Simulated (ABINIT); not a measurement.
# Sr3BiN (Pm-3m): G0W0 with ABINIT, start to end

Wanted: ground state, empty states, screening and self-energy for Sr3BiN (Pm-3m).

Program: ABINIT 10.8.3. Level of theory: LDA and many-body steps on it, plane waves. Results are calculated unless marked as measured.

## (1) The structure

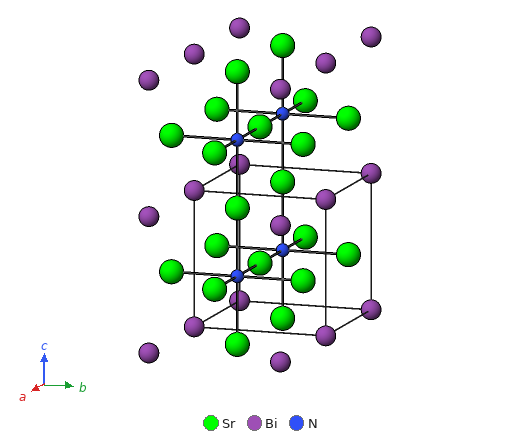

The starting structure, seen slightly off an axis (strontium green, bismuth purple, nitrogen blue). 2×1×2 cells are drawn. Some periodic images of atoms are drawn too.

The cell and positions are those that the Materials Project relaxed with its own functionals (PBE, PBE+U or r2SCAN), kept fixed. Spin-orbit coupling is left out unless a step names it.

## (2) Ground state

This step: ABINIT 10.8.3; DFT, LDA, plane waves, norm-conserving pseudopotentials.

The ground-state density comes first.

run.abi reads:

```
acell 3*1.0 Angstrom
rprim 
  5.234939930000 0.000000000000 0.000000000000
  0.000000000000 5.234939930000 0.000000000000
  0.000000000000 0.000000000000 5.234939930000
ntypat 3
znucl 38 83 7
natom 5
typat 1 1 1 2 3
xred 
  0.500000000000 0.500000000000 0.000000000000
  0.000000000000 0.500000000000 0.500000000000
  0.500000000000 0.000000000000 0.500000000000
  0.000000000000 0.000000000000 0.000000000000
  0.500000000000 0.500000000000 0.500000000000
pp_dirpath "pseudos"
pseudos "Sr.upf, Bi.upf, N.upf"
ecut 36
ngkpt 4 4 4
nshiftk 1
shiftk 0 0 0
kptopt 1
chksymbreak 0
nband 35
occopt 1
tolvrs 1e-10
nstep 60
prtwf 0
optforces 0
optstress 0
indata_prefix "in"
outdata_prefix "out"
tmpdata_prefix "tmp"
```

The run is started by

```
OMP_NUM_THREADS=1 mpirun -n 4 abinit run.abi > log
```

Numbers of over 12 decimals in the logs are rounded to 6 here.

The log of the run:

```text
.Version 10.8.3 of ABINIT. v10.8.2 released Aug 2026.

 Symmetries : space group Pm -3 m (#221); Bravais cP (primitive cubic)
================================================================================
 Values of the parameters that define the memory need of the present run
     intxc =       0    ionmov =       0      iscf =       7    lmnmax =       6
     lnmax =       6     mgfft =      54  mpssoang =       3    mqgrid =    3001
     natom =       5  nloc_mem =       1    nspden =       1   nspinor =       1
    nsppol =       1      nsym =      48    n1xccc =    2501    ntypat =       3
    occopt =       1   xclevel =       1
-    mband =          35        mffmem =           1         mkmem =           3
       mpw =       10003          nfft =      157464          nkpt =          10
================================================================================
  Rough estimation (10% accuracy) of disk space for files :
================================================================================

--------------------------------------------------------------------------------
------------- Echo of variables that govern the present computation ------------
--------------------------------------------------------------------------------
 -outvars: echo values of preprocessed input variables --------
            acell      1.8897261259E+00  1.8897261259E+00  1.8897261259E+00 Bohr

      chksymbreak           0
             ecut      3.60000000E+01 Hartree
-          fftalg         312

              ixc       -1012
              kpt      0.00000000E+00  0.00000000E+00  0.00000000E+00
                       2.50000000E-01  0.00000000E+00  0.00000000E+00
                       5.00000000E-01  0.00000000E+00  0.00000000E+00
                       2.50000000E-01  2.50000000E-01  0.00000000E+00
                       5.00000000E-01  2.50000000E-01  0.00000000E+00
                       5.00000000E-01  5.00000000E-01  0.00000000E+00
                       2.50000000E-01  2.50000000E-01  2.50000000E-01
                       5.00000000E-01  2.50000000E-01  2.50000000E-01
                       5.00000000E-01  5.00000000E-01  2.50000000E-01
                       5.00000000E-01  5.00000000E-01  5.00000000E-01
         kptrlatt        4    0    0      0    4    0      0    0    4
          kptrlen      3.95704110E+01
P           mkmem           3
            natom           5
            nband          35
            ngfft          54      54      54
             nkpt          10
            nstep          60
             nsym          48
           ntypat           3
              occ      2.000000  2.000000  2.000000  2.000000  2.000000  2.000000
                       2.000000  2.000000  2.000000  2.000000  2.000000  2.000000
                       2.000000  2.000000  2.000000  2.000000  2.000000  2.000000
                       2.000000  2.000000  2.000000  2.000000  2.000000  2.000000
                       2.000000  2.000000  2.000000  2.000000  2.000000  0.000000
                       0.000000  0.000000  0.000000  0.000000  0.000000
        optforces           0
        optstress           0
            prtwf           0
            rprim      5.2349399300E+00  0.0000000000E+00  0.0000000000E+00
                       0.0000000000E+00  5.2349399300E+00  0.0000000000E+00
[...]
spgroup         221

           tolvrs      1.00000000E-10

             xred      5.0000000000E-01  5.0000000000E-01  0.0000000000E+00
[...]
znucl       38.00000   83.00000    7.00000

================================================================================

 chkinp: Checking input parameters for consistency.

================================================================================
== DATASET  1 ==================================================================
-   mpi_nproc: 4, omp_nthreads: 1 (-1 if OMP is not activated)

--- !DatasetInfo
iteration_state: {dtset: 1, }
dimensions: {natom: 5, nkpt: 10, mband: 35, nsppol: 1, nspinor: 1, nspden: 1, mpw: 10003, }
cutoff_energies: {ecut:  36.0, pawecutdg:  -1.0, }
electrons: {nelect:   5.80000000E+01, charge:   0.00000000E+00, occopt:   1.00000000E+00, tsmear:   1.00000000E-02, }

 Real(R)+Recip(G) space primitive vectors, cartesian coordinates (Bohr,Bohr^-1):
 R(1)=  9.8926028  0.0000000  0.0000000  G(1)=  0.1010856  0.0000000  0.0000000
 R(2)=  0.0000000  9.8926028  0.0000000  G(2)=  0.0000000  0.1010856  0.0000000
 R(3)=  0.0000000  0.0000000  9.8926028  G(3)=  0.0000000  0.0000000  0.1010856
 Unit cell volume ucvol=  9.6812561E+02 bohr^3
 Angles (23,13,12)=  9.00000000E+01  9.00000000E+01  9.00000000E+01 degrees

 getcut: wavevector=  0.0000  0.0000  0.0000  ngfft=  54  54  54
         ecut(hartree)=     36.000   => boxcut(ratio)=   2.02100

--- Pseudopotential description ------------------------------------------------
- Sr Generated using ONCVPSP code by D. R. Hamann
- 38.00000  10.00000  180309                  znucl, zion, pspdat
12 -1012 2 -1 1812                            pspcod,pspxc,lmax,lloc,mmax
     nproj     2     2     2
  pspatm : epsatm=   12.22067766
         --- l  ekb(1:nproj) -->
[...]
pspatm: atomic psp has been read  and splines computed

- Bi Generated using ONCVPSP code by D. R. Hamann
- 83.00000  23.00000  180309                  znucl, zion, pspdat
12 -1012 2 -1 1454                            pspcod,pspxc,lmax,lloc,mmax
     nproj     2     2     2
  pspatm : epsatm=   28.50282335
         --- l  ekb(1:nproj) -->
[...]
pspatm: atomic psp has been read  and splines computed

- N Generated using ONCVPSP code by D. R. Hamann
-  7.00000   5.00000  180309                  znucl, zion, pspdat
12 -1012 1 -1 1058                            pspcod,pspxc,lmax,lloc,mmax
     nproj     2     2     0
  pspatm : epsatm=    5.30777321
         --- l  ekb(1:nproj) -->
[...]
pspatm: atomic psp has been read  and splines computed

   4.08741251E+03                                ecore*ucvol(ha*bohr**3)
--------------------------------------------------------------------------------

_setup2: Arith. and geom. avg. npw (full set) are    9987.297    9987.288

================================================================================

--- !BeginCycle
iteration_state: {dtset: 1, }
solver: {iscf: 7, nstep: 60, nline: 4, wfoptalg: 0, }
tolerances: {tolvrs: 1.00E-10, }

     iter   Etot(hartree)      deltaE(h)  residm     vres2
 ETOT  1  -344.83296099393    -3.448E+02 1.318E-01 3.110E+03
 ETOT  2  -344.29259195407     5.404E-01 3.234E-02 5.649E+03
 ETOT  3  -345.43332486667    -1.141E+00 1.720E-01 6.178E+02
 ETOT  4  -345.52818985618    -9.486E-02 2.740E-03 7.651E+00
 ETOT  5  -345.47888607381     4.930E-02 2.019E-03 3.231E+02
 ETOT  6  -345.52969028303    -5.080E-02 2.440E-04 1.115E+00
 ETOT  7  -345.52955078258     1.395E-04 3.330E-05 2.901E+00
 ETOT  8  -345.52988139382    -3.306E-04 1.281E-05 1.147E-01
 ETOT  9  -345.52991103608    -2.964E-05 2.255E-06 1.448E-02
 ETOT 10  -345.52991283288    -1.797E-06 8.062E-06 5.819E-04
 ETOT 11  -345.52991294003    -1.071E-07 5.317E-07 1.070E-05
 ETOT 12  -345.52991294286    -2.837E-09 3.155E-06 1.505E-07
 ETOT 13  -345.52991294285     1.393E-11 2.318E-07 2.720E-10
 ETOT 14  -345.52991294285    -2.842E-13 1.274E-06 1.474E-11

 At SCF step   14       vres2   =  1.47E-11 < tolvrs=  1.00E-10 =>converged.

--- !ResultsGS
iteration_state: {dtset: 1, }
comment   : Summary of ground state results
lattice_vectors:
- [  9.8926028,   0.0000000,   0.0000000, ]
- [  0.0000000,   9.8926028,   0.0000000, ]
- [  0.0000000,   0.0000000,   9.8926028, ]
lattice_lengths: [   9.89260,    9.89260,    9.89260, ]
lattice_angles: [ 90.000,  90.000,  90.000, ] # degrees, (23, 13, 12)
lattice_volume:   9.6812561E+02
convergence: {deltae: -2.842E-13, res2:  1.474E-11, residm:  1.274E-06, diffor:  0.000E+00, }
etotal    :  -3.45529913E+02
entropy   :   0.00000000E+00
fermie    :   2.56169248E-01
cartesian_stress_tensor: null
pressure_GPa: null
xred      :
- [  5.0000E-01,   5.0000E-01,   0.0000E+00, Sr]
- [  0.0000E+00,   5.0000E-01,   5.0000E-01, Sr]
- [  5.0000E-01,   0.0000E+00,   5.0000E-01, Sr]
- [  0.0000E+00,   0.0000E+00,   0.0000E+00, Bi]
- [  5.0000E-01,   5.0000E-01,   5.0000E-01,  N]
cartesian_forces: null
force_length_stats: {min: null, max: null, mean: null, }

 Integrated electronic density in atomic spheres:
 ------------------------------------------------
 Atom  Sphere_radius  Integrated_density
[...]
================================================================================

 ----iterations are completed or convergence reached----

 Mean square residual over all n,k,spin=   37.589E-10; max=  12.744E-07
 reduced coordinates (array xred) for    5 atoms
[...]
0.000000000000      0.500000000000      0.500000000000
       0.500000000000      0.000000000000      0.500000000000
       0.000000000000      0.000000000000      0.000000000000
       0.500000000000      0.500000000000      0.500000000000
 rms dE/dt=  0.0000E+00; max dE/dt=  0.0000E+00; dE/dt below (all hartree)
    1       0.000000000000      0.000000000000      0.000000000000
    2       0.000000000000      0.000000000000      0.000000000000
    3       0.000000000000      0.000000000000      0.000000000000
    4       0.000000000000      0.000000000000      0.000000000000
    5       0.000000000000      0.000000000000      0.000000000000

 cartesian coordinates (angstrom) at end:
    1      2.617470     2.617470     0.000000
    2      0.000000     2.617470     2.617470
    3      2.617470     0.000000     2.617470
    4      0.000000     0.000000     0.000000
    5      2.617470     2.617470     2.617470
 length scales=  1.889726125908  1.889726125908  1.889726125908 bohr
              =  1.000000000000  1.000000000000  1.000000000000 angstroms
 prteigrs : about to open file out_EIG
 Fermi (or HOMO) energy (hartree) =   0.25617   Average Vxc (hartree)=  -0.35889
 Eigenvalues (hartree) for nkpt=  10  k points:
 kpt#   1, nband= 35, wtk=  0.01563, kpt=  0.0000  0.0000  0.0000 (reduced coord)
  -5.34837   -3.06747   -3.06747   -3.06747   -1.03006   -1.02648   -1.02648   -0.54174
  -0.54174   -0.54174   -0.54156   -0.54156   -0.38127   -0.38127   -0.38127   -0.37147
  -0.37147   -0.37147   -0.35804   -0.35804   -0.35804   -0.17185   -0.11965    0.22299
   0.22299    0.22299    0.25617    0.25617    0.25617    0.26567    0.26567    0.26673
   0.30472    0.30472    0.30472
 prteigrs : prtvol=0 or 1, do not print more k-points.

--- !EnergyTerms
iteration_state     : {dtset: 1, }
comment             : Components of total free energy in Hartree
kinetic             :  9.93138226339018E+01
hartree             :  9.62103725542495E+01
xc                  : -6.35188540781802E+01
Ewald energy        : -1.91540575268055E+02
psp_core            :  4.22198572217128E+00
local_psp           : -3.17749561251568E+02
non_local_psp       :  2.75328967446318E+01
total_energy        : -3.45529912942849E+02
total_energy_eV     : -9.40234792062806E+03
band_energy         : -4.54977763518848E+01

== END DATASET(S) ==============================================================
================================================================================

 -outvars: echo values of variables after computation  --------
           etotal     -3.4552991294E+02
            nband          35
             nkpt          10
          spgroup         221
 [... the other variables as echoed above ...]

 Calculation completed.
```

Wall time 61 s (4 MPI ranks of Arm Neoverse V1, shared host); peak memory 0.42 GiB; 4 min of CPU time.

Numbers from this step:

```
total energy               : -9402.3479 eV
gap                        : 0.2585 eV
k of the valence top       : 0, 0, 0
k of the conduction bottom : 0, 0, 0
least direct gap           : 0.2585 eV
```

The gap is direct, at Γ.

[end of part 1 of 3]

[Paths, hosts, dates, memory and timing lines, banners, echoed tables and standing remarks are left out of the program output.]

[Logs are printed without paths, hosts, clocks, repeated set-up lines and the standing remarks that a program may print on its own settings, such as how far it seeks lower states.]

[Runs of the session that timed out or met a known fault of the program may be left out.]

[Hosts, paths, dates, database ids (printed as entryN), source tags and the programs' standing remarks are cut or masked in the printed files.]

[G0W0 gaps are taken among the corrected bands and points alone; a level outside them can change the order at an edge.]

[Where the unnamed code stands beside ABINIT at settings called matched, ABINIT's density can come from a denser mesh and the files from another edition; pairs whose starting gaps differed by over 0.03 eV were left out, so agreement reads better than it is.]
